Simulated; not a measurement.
# NiO (Fm-3m): magnetic orders compared, part 4 of 4

Which of a few magnetic orders of NiO (Fm-3m) is lowest at one geometry?

DFT PBE+U (U_eff = 6.2 eV on Ni 3d), scalar-relativistic, plane waves, PAW.

### 5 Antiferromagnetic, propagation vector (1/2, 1/2, -1/2)

File input.yaml:

```yaml
crystal:
  lattice:
    - [0.0, 2.0859016414, 2.0859016414]
    - [2.0859016414, 0.0, 2.0859016414]
    - [4.1718032828, 2.0859016414, -2.0859016414]
  atoms:
    - { symbol: Ni, position: [0.0, 0.0, 0.0], spin: 2.0 }
    - { symbol: O, position: [0.75, 0.5, 0.25] }
    - { symbol: Ni, position: [0.5, 0.0, 0.5], spin: -2.0 }
    - { symbol: O, position: [1.25, 0.5, 0.75] }
basis:
  ecutwfc: 420
  ecutrho_ratio: 4
kpoints:
  mp_grid: { grid: [8, 8, 8] }
hamiltonian:
  xc: pbe
  hubbard: { sites: [{ species: Ni, l: d, u_eff: 6.2 }] }
scf:
  occupations: { method: gaussian, width: 0.05 }
  lower_state_search: "off"
output:
  forces: true
  stress: true
  eigenvalues: true
  populations: true
  hubbard: { sites: [{ species: Ni, l: d }] }
magnetization:
  spin_polarized: true
checkpoint:
  read: start.run
  write: ck
  compress: false
  write_wavefunctions: false
  write_every: 100000
```

start.run holds the state that an earlier run reached from these same starting moments.

The run is started by

```bash
$ dft run input.yaml --threads 4 --pin off --max-ram 10240MiB --backend cpu --events-out ev --progress --plain --runs-dir out
```

Log:

```text
Warning: RAYON_NUM_THREADS=4 ignored (pool sized by the plan → 4); use --threads N
Ni: projections on atomic orbitals take those of the free atom [Ne] 3s2 3p6 3d8 4s2, of charge +0.00 (hamiltonian.pseudopotentials.projection_atoms); the dataset's partial waves leave at most 1.6e-6 of an orbital's norm unspanned inside its sphere
O: projections on atomic orbitals take those of the free atom [He] 2s2 2p4, of charge +0.00 (hamiltonian.pseudopotentials.projection_atoms); the dataset's partial waves leave at most 1.9e-8 of an orbital's norm unspanned inside its sphere
Engine: dft, aarch64-unknown-linux-gnu
Pseudopotentials: kind: paw
Pseudopotential: Ni, paw, valence charge 18, recommended cutoff 420 eV (normal), Ni.paw
Pseudopotential: O, paw, valence charge 6, recommended cutoff 420 eV (normal), O.paw
Functional definition: PBE
  parameter kappa = 0.804
  parameter beta = 0.06672455060314922
  exchange = pbe_x(kappa = kappa, mu = beta*pi^2/3)
  correlation = pbe_c(beta = beta)
Crystal: 4 atoms, lattice volume = 36.303 Å³
Basis set: ecut = 420 eV, 683 PW (Γ), exchange–correlation on 40×40×72 points (8 copies of the dense FFT grid, shifted against one another)
Bands: 32, of which v1, the nominal top of the filled ones, is band 24 counted from 1 (23 counted from 0)
Symmetry: 12 space group operations
Space group: R-3m (ITA 166), of the structure as read, at distance tolerance 3.3e-5 Å
Magnetic group: BNS 166.102 (UNI 1332), of the structure as read, at distance tolerance 3.3e-5 Å
k-points: 65 of 512
Non-local potential: Ni, projectors of the file, l = 0: 3, l = 1: 2, l = 2: 3, l = 3: 1
Non-local potential: O, projectors of the file, l = 0: 2, l = 1: 2, l = 2: 1
PAW form: soft (Blöchl's): semilocal exchange-correlation on the pseudo side does not see the compensation charge
PAW one-centre angular grid: Ni, 590 points (default); XC on 64 Gauss nodes
PAW one-centre angular grid: O, 110 points (default); XC on 64 Gauss nodes
Initial density: read from a saved state, or passed on in memory by an earlier SCF of this step, an earlier step, the calling program or the single point that the run made first
Stability of the state it starts from, as read at its close in the collinear treatment: not read negative (Ritz values of 1 − χ₀K, real part plus size of imaginary part, from 0.34 to 0.78, by its mixing steps under the symmetry group of the SCF that read it); its run was given moments
Starting moments: Σ|m| = 4 μB on 2 of 4 sites; this step starts from the density that it was given
Initial wavefunctions: pseudopotential atomic-orbital guess
Functional: x = pbe(κ = 0.804, μ = 0.2195149727645171), c = pbe(β = 0.06672455060314922)
the translation (0.5, 0, 0.5) carries every atom to within crystal.symmetry.tolerance of an atom of its element with the starting moment reversed, but both spin channels are solved: the run starts from a saved state that isn't shown to keep it, or this solve from the single point that its walk made first
iter 1 solved again at ethr=7.83e-9 eV; its pass at ethr=3.10e-3 eV (dr2=3.76e-6 eV) is discarded
SCF iter   1: F=—  HF=-12809.550240 eV  |F-HF|=—  |Δ(HF+E_count)|=         —  Δρ=2.56e-5 (↑2.56e-5 ↓2.56e-5)  dr2=6.07e-7  dr2_m=4.82e-8  M=0.000 μB ∫|m|=3.597 μB  β_m=0.30  ethr=7.83e-9  ⟨swp⟩=3.8  Hψ=28047  notcnv=0
preconditioner: auto → none  [insulator: Δε(μ)=3.159 eV  Ē_g=15.052 eV  σ=0.050 eV  W_gap=1.00  n_scr=16 (ndim 8)  ℏωp=34.9 eV  f_vac=0.000  D(μ)=0.00/eV (n_scr^D=0)  ε∞_Penn≈6.4]
SCF iter   2: F=-12809.550240 eV  HF=-12809.550240 eV  |F-HF|=3.02e-8  |Δ(HF+E_count)|=   1.17e-7  Δρ=1.20e-5 (↑1.20e-5 ↓1.20e-5)  dr2=6.28e-8  dr2_m=5.56e-9  M=0.000 μB ∫|m|=3.597 μB  ethr=2.08e-10  ⟨swp⟩=4.5  Hψ=17529  notcnv=0
SCF 1 converged in 2 iterations: F = -12809.550240 eV  dr2 = 6.28e-8
SCF converged after 2 iterations
Magnetization: 0.0000 μB (24.0000 up, 24.0000 down)
Absolute magnetization: 3.5949 μB (∫|ρ↑−ρ↓|, with the PAW one-centre terms)
Spin contamination: 1.9215 ħ² per cell (⟨S²⟩ above its minimum at these occupations)
Per-site moments (μB) at R_I (Å): [(1.6660192287084612, 0.8604344270774998), (2.434195648673533e-9, 0.8604344270774998), (-1.666019233487897, 0.8604344270775), (2.4341957039644132e-9, 0.8604344270775)]
Free energy (F): -12809.550240 eV
Harris-Foulkes:  -12809.550240 eV  (|F-HF|=3.02e-8)
Internal energy: -12809.550240 eV  (E = F + TS)
E sigma→0 (E₀):  -12809.550240 eV
Fermi energy:    14.697951 eV
--- Per-component energies (eV) ---
  E_band       = -709.569150
  E_kinetic    = 901.447254
  E_local      = -7966.011661  (includes V_loc(G=0)·N_el)
  E_nonlocal   = 1380.918967
  E_hartree    = 3273.816257
  E_xc         = -312.588799
  E_vxc        = -400.986350  (∫ρ·V_xc dr)
  E_hubbard    = 1.737421  (on-site DFT+U / exact-exchange correction)
  E_vhub       = -47.858860  (the Hubbard potential's part of the band-sum identity)
  E_paw        = -3579.278238  (= ΣΔE_a)
  E_vpaw       = -1124.735598  (= ΣTr[D̂ρ^β])
  E_aug_tail   = 0.006379  (compensation charges beyond the density's cutoff)
  E_ewald      = -6509.597820
  E_smearing   = -0.000000  (= −TS)
  E_closure    = 0.000000  (closes the sum)
  Σ components = -12809.550240   (vs F -12809.550240, Δ=0.00e0)
--- Forces (eV/Å), atoms counted from 1 ---
  atom   1  Ni     0.00000000     0.00000000    -0.00000000
  atom   2  O     -0.00000001    -0.00000001     0.00000001
  atom   3  Ni     0.00000000     0.00000000    -0.00000000
  atom   4  O      0.00000001     0.00000001    -0.00000001
  max |Σ_I F_I| component: 0.00e0 eV/Å
--- Stress (GPa, compression-positive) ---
       11.558174      -0.101086       0.101086
       -0.101086      11.558174       0.101086
        0.101086       0.101086      11.558174
  P = ⅓ Tr σ = 11.5582 GPa (115.582 kbar)
--- Band table (eV; the first three rows and the last of 130) ---
  k-point 0 ↑: bands = ["-90.5940", "-88.4094", "-50.9707", "-50.9571", "-50.9571", "-48.8396", "-48.8251", "-48.8251", "-5.3643", "-3.8822", "5.7259", "6.7986", "6.7986", "8.4882", "8.4882", "8.7012", "9.5347", "9.5347", "10.9505", "12.1367", "12.1367", "12.1405", "12.2789", "12.2789", "16.2775", "17.3938", "17.3938", "20.1940", "24.9157", "28.6035", "28.6035", "32.2532"]
  k-point 1 ↑: bands = ["-90.5940", "-88.4093", "-50.9707", "-50.9571", "-50.9571", "-48.8397", "-48.8251", "-48.8251", "-5.3170", "-3.9511", "5.8588", "6.8111", "6.8111", "8.4976", "8.4976", "8.6495", "9.4999", "9.4999", "10.9111", "11.8971", "11.9131", "11.9131", "12.5332", "12.5332", "16.5971", "17.3641", "17.3641", "20.1864", "24.9693", "28.7640", "28.7640", "31.1726"]
  k-point 2 ↑: bands = ["-90.5938", "-88.4092", "-50.9707", "-50.9571", "-50.9571", "-48.8398", "-48.8252", "-48.8252", "-5.1791", "-4.1399", "6.2365", "6.8423", "6.8423", "8.4675", "8.5221", "8.5221", "9.4131", "9.4131", "10.7987", "11.4147", "11.6969", "11.6969", "12.8259", "12.8259", "17.2915", "17.2915", "17.3494", "20.0802", "25.2157", "29.2347", "29.2347", "29.6038"]
  k-point 64 ↓: bands = ["-90.5917", "-88.4068", "-50.9758", "-50.9699", "-50.9674", "-48.8463", "-48.8395", "-48.8362", "-3.8796", "-3.7850", "6.5388", "6.7605", "7.3694", "7.6831", "7.7280", "7.9367", "9.3384", "9.5977", "10.4214", "10.6185", "11.0711", "11.3369", "11.6602", "12.0434", "17.1338", "17.3930", "23.4556", "23.6084", "24.1366", "24.2371", "25.4363", "25.4748"]
Occupation matrices written to <dir>
--- Löwdin populations: 4 sites ---
  site symbol       q [e]    m [muB]
     0     Ni     16.8115     1.6618
     1      O      7.0702     0.0000
     2     Ni     16.8115    -1.6618
     3      O      7.0702     0.0000
  spilling = 0.004930 (of n_electrons = 48.000000)
--- Occupation matrices: 2 shells (run DFT+U table (all-electron-ortho-atomic); ε = 2.11e-3) ---
  Ni0 d_3D: site group Oh (m-3m); on the run's cell D3d (-3m)
  Ni0 d_3D up     Tr n = 4.9852  λ = 0.995 0.995 0.999 0.999 0.999  [2× z2 0.50 (Eg 1.00) Eg(1.00)/Eg(1.00) | 3× xz 0.33 (T2g 1.00) T2g(1.00)/Eg(0.67)]
  Ni0 d_3D dn     Tr n = 3.2945  λ = 0.151 0.151 0.997 0.997 0.997  [2× z2 0.50 (Eg 1.00) Eg(1.00)/Eg(1.00) | 3× xz 0.33 (T2g 1.00) T2g(1.00)/Eg(0.67)]
  Ni2 d_3D: site group Oh (m-3m); on the run's cell D3d (-3m)
  Ni2 d_3D up     Tr n = 3.2945  λ = 0.151 0.151 0.997 0.997 0.997  [2× z2 0.50 (Eg 1.00) Eg(1.00)/Eg(1.00) | 3× xz 0.33 (T2g 1.00) T2g(1.00)/Eg(0.67)]
  Ni2 d_3D dn     Tr n = 4.9852  λ = 0.995 0.995 0.999 0.999 0.999  [2× z2 0.50 (Eg 1.00) Eg(1.00)/Eg(1.00) | 3× xz 0.33 (T2g 1.00) T2g(1.00)/Eg(0.67)]
  Tr n, λ and their labels are of the run-group-symmetrised matrices; stabiliser: 24 of 48 elements of G0×{1,Θ} (closed), max defect 5.6e-9 at τ = 4.5e-4
```

Run time: 4.2 s. Hardware: 4 threads of Arm Neoverse N1, shared host; peak memory 0.46 GiB.

Result: volume 9.076 Å³/atom, pressure 11.56 GPa, gap on the mesh 3.16 eV, moments in the atoms' spheres Ni 1.67, -1.67 μB.

In this order, neighbours among magnetic atoms: 6 of 12 parallel, 0 of 6 parallel (shell by shell, nearest first).

### 6 Comparison

Orders of one name are numbered as they were run above.

```csv
order,above the lowest (meV/atom),largest moment (μB),pressure (GPa),gap on the mesh (eV),order kept
ferromagnetic,50.6,1.72,14.3,2.22,yes
"antiferromagnetic, propagation vector (1, 0, 0)",55.7,1.73,14.5,2.32,yes
"antiferromagnetic, propagation vector (1/2, 1/2, -1/2)",0.0,1.67,11.6,3.16,yes
```

The first row is the run of the earlier session that started with parallel moments (-3202.3369 eV/atom).

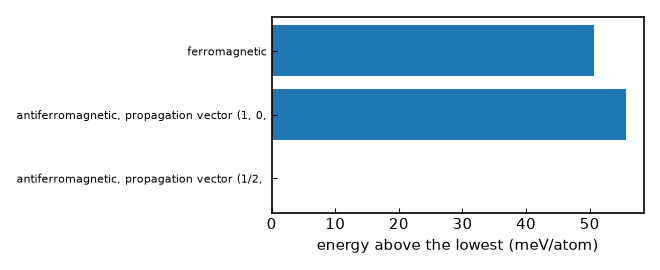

Energy of each order.

The work goes on in this order: antiferromagnetic, propagation vector (1/2, 1/2, -1/2), the lowest.

### 7 Relaxing the chosen order

input.yaml, as its differences from that of step 5:

```diff
@@ -6,5 +6,5 @@
   atoms:
-    - { symbol: Ni, position: [0.0, 0.0, 0.0], spin: 2.0 }
+    - { symbol: Ni, position: [0.0, 0.0, 0.0], spin: 1.83 }
     - { symbol: O, position: [0.75, 0.5, 0.25] }
-    - { symbol: Ni, position: [0.5, 0.0, 0.5], spin: -2.0 }
+    - { symbol: Ni, position: [0.5, 0.0, 0.5], spin: -1.83 }
     - { symbol: O, position: [1.25, 0.5, 0.75] }
@@ -26,5 +26,8 @@
   populations: true
-  hubbard: { sites: [{ species: Ni, l: d }] }
 magnetization:
   spin_polarized: true
+relax:
+  f_tol: 0.01
+  max_steps: 40
+  cell: { stress_tol: 0.1, fix: [volume] }
 checkpoint:
```

It reads its starting density from start.run, saved by an earlier run on this cell.

The run is started by

```bash
$ dft run input.yaml --threads 4 --pin off --max-ram 10240MiB --backend cpu --events-out ev --progress --plain --runs-dir out
```

Log:

```text
Warning: checkpoint.read: spin seed differs: saved dcdbdf947074…, current a41b02be9857…; the loaded state replaces the seed-built initial guess (but the starting_ns of a DFT+U solve that opens without the state's occupation matrices), so the run may converge into the producing seed's basin, or, where the symmetry group that follows from this deck's starting moments and starting_ns does not hold the saved magnetisation, lose that magnetisation at its first build. Where atoms have moved since the state was saved, this difference can also decide whether moments are moved with them. A self-consistent run of this deck without the state starts from its starting moments and, under a DFT+U term, its starting_ns
Warning: RAYON_NUM_THREADS=4 ignored (pool sized by the plan → 4); use --threads N
Ni: projections on atomic orbitals take those of the free atom [Ne] 3s2 3p6 3d8 4s2, of charge +0.00 (hamiltonian.pseudopotentials.projection_atoms); the dataset's partial waves leave at most 1.6e-6 of an orbital's norm unspanned inside its sphere
O: projections on atomic orbitals take those of the free atom [He] 2s2 2p4, of charge +0.00 (hamiltonian.pseudopotentials.projection_atoms); the dataset's partial waves leave at most 1.9e-8 of an orbital's norm unspanned inside its sphere
Engine: dft, aarch64-unknown-linux-gnu
Pseudopotentials: kind: paw
Pseudopotential: Ni, paw, valence charge 18, recommended cutoff 420 eV (normal), Ni.paw
Pseudopotential: O, paw, valence charge 6, recommended cutoff 420 eV (normal), O.paw
Functional definition: PBE
  parameter kappa = 0.804
  parameter beta = 0.06672455060314922
  exchange = pbe_x(kappa = kappa, mu = beta*pi^2/3)
  correlation = pbe_c(beta = beta)
Crystal: 4 atoms, lattice volume = 36.303 Å³
Basis set: ecut = 420 eV, 683 PW (Γ), exchange–correlation on 40×40×72 points (8 copies of the dense FFT grid, shifted against one another)
Bands: 31, of which v1, the nominal top of the filled ones, is band 24 counted from 1 (23 counted from 0)
Symmetry: 12 space group operations
Space group: R-3m (ITA 166), of the structure as read, at distance tolerance 3.3e-5 Å
Magnetic group: BNS 166.102 (UNI 1332), of the structure as read, at distance tolerance 3.3e-5 Å
k-points: 65 of 512
Non-local potential: Ni, projectors of the file, l = 0: 3, l = 1: 2, l = 2: 3, l = 3: 1
Non-local potential: O, projectors of the file, l = 0: 2, l = 1: 2, l = 2: 1
PAW form: soft (Blöchl's): semilocal exchange-correlation on the pseudo side does not see the compensation charge
PAW one-centre angular grid: Ni, 590 points (default); XC on 64 Gauss nodes
PAW one-centre angular grid: O, 110 points (default); XC on 64 Gauss nodes
Initial density: read from a saved state, or passed on in memory by an earlier SCF of this step, an earlier step, the calling program or the single point that the run made first
Starting moments: Σ|m| = 3.66 μB on 2 of 4 sites; this step starts from the density that it was given
Initial wavefunctions: pseudopotential atomic-orbital guess
Functional: x = pbe(κ = 0.804, μ = 0.2195149727645171), c = pbe(β = 0.06672455060314922)
the translation (0.5, 0, 0.5) carries every atom to within crystal.symmetry.tolerance of an atom of its element with the starting moment reversed, but both spin channels are solved: the run starts from a saved state that isn't shown to keep it, or this solve from the single point that its walk made first
iter 1 solved again at ethr=1.16e-8 eV; its pass at ethr=3.10e-3 eV (dr2=5.57e-6 eV) is discarded
SCF iter   1: F=—  HF=-12809.550240 eV  |F-HF|=—  |Δ(HF+E_count)|=         —  Δρ=1.19e-5 (↑1.19e-5 ↓1.19e-5)  dr2=6.12e-8  dr2_m=5.59e-9  M=0.000 μB ∫|m|=3.597 μB  β_m=0.30  ethr=1.16e-8  ⟨swp⟩=3.5  Hψ=26615  notcnv=0
preconditioner: auto → none  [insulator: Δε(μ)=3.160 eV  Ē_g=14.343 eV  σ=0.050 eV  W_gap=1.00  n_scr=16 (ndim 8)  ℏωp=34.9 eV  f_vac=0.000  D(μ)=0.00/eV (n_scr^D=0)  ε∞_Penn≈6.9]
SCF iter   2: F=-12809.550240 eV  HF=-12809.550240 eV  |F-HF|=2.37e-9  |Δ(HF+E_count)|=   6.23e-9  Δρ=7.04e-6 (↑7.03e-6 ↓7.04e-6)  dr2=1.37e-8  dr2_m=5.84e-9  M=0.000 μB ∫|m|=3.597 μB  ethr=1.28e-10  ⟨swp⟩=6.0  Hψ=15873  notcnv=0
SCF 1 converged in 2 iterations: F = -12809.550240 eV  dr2 = 1.37e-8
relax step   1: F+E_penalty+E_count = -12809.55023991 eV  Δ(F+E_penalty+E_count) = +0.000e0 eV  max|allowed force component| = 1.684e-8 eV/Å  Δτ_max = 0.0000 Å  P = +11.559 GPa  Ω = 36.303 Å³  fix = [volume]  reactions: volume +11.559 GPa  (2 SCF iters, dr2 threshold 1.00e-7 eV, accepted)
[... 11 lines left out ...]
relax step   2: F+E_penalty+E_count = -12809.55027691 eV  Δ(F+E_penalty+E_count) = -3.700e-5 eV  max|allowed force component| = 4.454e-8 eV/Å  Δτ_max = 0.0000 Å  P = +11.557 GPa  Ω = 36.303 Å³  energy of the carried Pulay correction = +7.737e-7 eV  fix = [volume]  reactions: volume +11.557 GPa  (5 SCF iters, dr2 threshold 1.02e-7 eV, accepted)
[... 10 lines left out ...]
relax step   3: F+E_penalty+E_count = -12809.55028892 eV  Δ(F+E_penalty+E_count) = -1.201e-5 eV  max|allowed force component| = 3.009e-7 eV/Å  Δτ_max = 0.0000 Å  P = +11.557 GPa  Ω = 36.303 Å³  fix = [volume]  reactions: volume +11.557 GPa  stress off target by 5.41e-2 GPa on what of the cell is left free  SCF on the basis re-selected at this cell (its energy is not comparable with the rows above)  (6 SCF iters)
basis re-selected at this cell: Δ(F+E_penalty+E_count) = -1.201e-5 eV, ΔP = +0.000 GPa vs the last step (what re-selecting the basis moved, of the pressure what is left beyond the Pulay correction that the steps carried, after the strain that the cell walked since its last selection, with what the two solves' SCF thresholds leave and, on support functions, any second-order correction that the steps lacked; it is no measure of the basis error at this ecutwfc). This SCF's stress stands 5.41e-2 GPa from its target on what of the cell is left free (relax.cell.stress_tol is 1.00e-1 GPa) and its largest allowed force component is 3.01e-7 eV/Å (relax.f_tol is 1.00e-2 eV/Å): within both
SCF converged after 6 iterations
Magnetization: 0.0000 μB (24.0000 up, 24.0000 down)
Absolute magnetization: 3.5948 μB (∫|ρ↑−ρ↓|, with the PAW one-centre terms)
Spin contamination: 1.9215 ħ² per cell (⟨S²⟩ above its minimum at these occupations)
Per-site moments (μB) at R_I (Å): [(1.6660118844232679, 0.8604347419145), (1.2824432735852455e-7, 0.8604347419145), (-1.666012132118237, 0.8604347422944507), (1.2824432745671293e-7, 0.8604347419145002)]
Free energy (F): -12809.550289 eV
Harris-Foulkes:  -12809.550289 eV  (|F-HF|=3.64e-12)
Internal energy: -12809.550289 eV  (E = F + TS)
E sigma→0 (E₀):  -12809.550289 eV
Fermi energy:    14.697113 eV
--- Per-component energies (eV) ---
  E_band       = -709.575042
  E_kinetic    = 901.445054
  E_local      = -7966.025071  (includes V_loc(G=0)·N_el)
  E_nonlocal   = 1380.922803
  E_hartree    = 3273.827897
  E_xc         = -312.588058
  E_vxc        = -400.985389  (∫ρ·V_xc dr)
  E_hubbard    = 1.737536  (on-site DFT+U / exact-exchange correction)
  E_vhub       = -47.858657  (the Hubbard potential's part of the band-sum identity)
  E_paw        = -3579.278986  (= ΣΔE_a)
  E_vpaw       = -1124.735850  (= ΣTr[D̂ρ^β])
  E_aug_tail   = 0.006379  (compensation charges beyond the density's cutoff)
  E_ewald      = -6509.597843
  E_smearing   = -0.000000  (= −TS)
  E_closure    = -0.000000  (closes the sum)
  Σ components = -12809.550289   (vs F -12809.550289, Δ=0.00e0)
--- Forces (eV/Å), atoms counted from 1 ---
  atom   1  Ni     0.00000000     0.00000000     0.00000000
  atom   2  O     -0.00000030    -0.00000030     0.00000030
  atom   3  Ni     0.00000000     0.00000000     0.00000000
  atom   4  O      0.00000030     0.00000030    -0.00000030
  max |Σ_I F_I| component: 0.00e0 eV/Å
--- Stress (GPa, compression-positive) ---
       11.556930      -0.027074       0.027074
       -0.027074      11.556930       0.027074
        0.027074       0.027074      11.556930
  P = ⅓ Tr σ = 11.5569 GPa (115.569 kbar)
--- Band table (eV; the first three rows and the last of 130) ---
  k-point 0 ↑: bands = ["-90.5942", "-88.4096", "-50.9699", "-50.9579", "-50.9579", "-48.8397", "-48.8255", "-48.8255", "-5.3643", "-3.8788", "5.7276", "6.7961", "6.7961", "8.4870", "8.4870", "8.7044", "9.5352", "9.5352", "10.9555", "12.1334", "12.1334", "12.1471", "12.2762", "12.2762", "16.2775", "17.3949", "17.3949", "20.1849", "24.9305", "28.5843", "28.5843"]
[... 3 lines left out ...]
Occupation matrices written to <dir>
--- Relaxed structure (2 steps of the walk, 2 accepted, 1 SCFs on fresh bases) ---
  F+E_penalty+E_count = -12809.55028892 eV   max|allowed force component| = 3.009e-7 eV/Å   (the final SCF, on the basis selected at the relaxed cell)
  cell:  # Å, volume = 36.3029 Å³
    - [3.2526065174565133e-19, 2.086794430135401, 2.086794430135401]
    - [2.086794430135401, 0.0, 2.086794430135401]
    - [4.170019232950648, 2.0832248028152467, -2.0832248028152467]
  atoms:
    - { symbol: Ni, position: [4.6471619799604444e-27, -3.0981079789460618e-27, 1.5490539942819269e-27] }
    - { symbol: O, position: [0.7499999999447082, 0.5000000001105844, 0.2499999998341238] }
    - { symbol: Ni, position: [0.5000000000000003, -7.757466544133784e-17, 0.5000000000000001] }
    - { symbol: O, position: [1.2500000000552924, 0.4999999998894159, 0.750000000165876] }
--- Löwdin populations: 4 sites ---
  site symbol       q [e]    m [muB]
     0     Ni     16.8115     1.6618
     1      O      7.0702     0.0000
     2     Ni     16.8115    -1.6618
     3      O      7.0702     0.0000
  spilling = 0.004930 (of n_electrons = 48.000000)
```

Run time: 13 s. Hardware: 4 threads of Arm Neoverse N1, shared host; peak memory 0.48 GiB.

The steps of the relaxation:

```csv
step,energy from step 1 (meV/atom),largest force component (eV/Å),pressure (GPa),volume (Å³/atom)
1,0.0,0.000,11.56,9.076
2,0.0,0.000,11.56,9.076
3,0.0,0.000,11.56,9.076
```

Step 1 is the start. Step 3 repeats the geometry before it on a plane-wave basis chosen anew for the final cell, which leaves the energy as it was. The run keeps the 12 symmetry operations that it found, so it can't reach a distortion that breaks them.

This gives: volume 9.076 Å³/atom, pressure 11.56 GPa, gap on the mesh 3.16 eV, moments in the atoms' spheres Ni 1.67, -1.67 μB.

### 8 Outcome

What follows sums up all 4 parts.

| quantity | value |
| --- | --- |
| orders tried | 3 |
| lowest | antiferromagnetic, propagation vector (1/2, 1/2, -1/2) |
| largest moment there | 1.67 μB |
| next above it | ferromagnetic, 50.6 meV/atom |
| volume in the chosen order | 9.08 Å³/atom at 11.56 GPa |

**Reading.** Of the orders that kept their pattern, the lowest is: antiferromagnetic, propagation vector (1/2, 1/2, -1/2). The next lies 50.6 meV/atom higher. Under stress at this geometry, and so lower once relaxed: ferromagnetic (14.3 GPa); antiferromagnetic, propagation vector (1, 0, 0) (14.5 GPa); antiferromagnetic, propagation vector (1/2, 1/2, -1/2) (11.6 GPa). Only these orders were tried, at zero temperature; the one found in experiment may not be among them. Open d and f shells can converge to several self-consistent states; these numbers belong to the ones reached here.
